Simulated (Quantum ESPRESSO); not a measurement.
# CaF₂: infrared lines

Fluorite (CaF₂, space group Fm3̄m, No. 225), with a = 5.414 Å. Zone-centre modes computed with PBEsol in Quantum ESPRESSO (a plane-wave cutoff of 1143 eV and 6 × 6 × 6 k-points), at the computed lattice constants. Each line is drawn with a width of 8 cm⁻¹, chosen for the plot; the lines are those of transverse modes, and the longitudinal ones of polar modes lie higher.

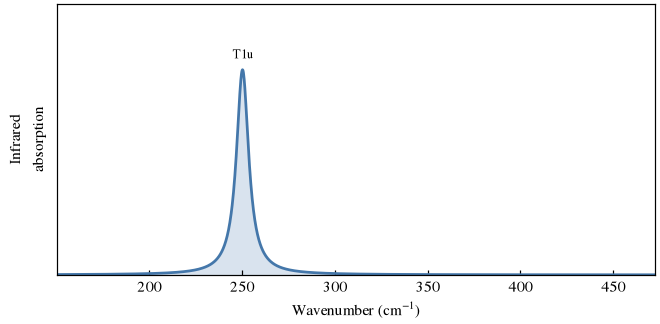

Of the 9 modes at the zone centre three are acoustic. The other 6 lie at two frequencies. Only the T1u mode at 250.2 cm⁻¹ shows in the infrared spectrum.

| frequency (cm⁻¹) | modes | symmetry | infrared (strongest = 100) |
| --- | --- | --- | --- |
| 250.2 | 3 | T1u | 100 |
| 319.8 | 3 | T2g | 0 |

Measured cost of this study's runs, whether or not they are used above (PBEsol, CaF2, 3 atoms, k-mesh 6×6×6, cutoff 84 Ry), on shared hosts:

| program | run | hardware | wall time |
| --- | --- | --- | --- |
| Quantum ESPRESSO's pw.x | SCF | 4 MPI ranks of Arm Neoverse V1 | 7.1 s |
| Quantum ESPRESSO's ph.x | phonons by linear response | 4 MPI ranks of Arm Neoverse V1 | 2.4 min |
| Quantum ESPRESSO's dynmat.x | zone-centre modes, IR and Raman | 1 thread of Arm Neoverse V1 | 0.44 s |

Each time is that of one step. Some steps read the files of earlier runs, which need not all be listed here.

[This study's Quantum ESPRESSO runs used version 7.5.]
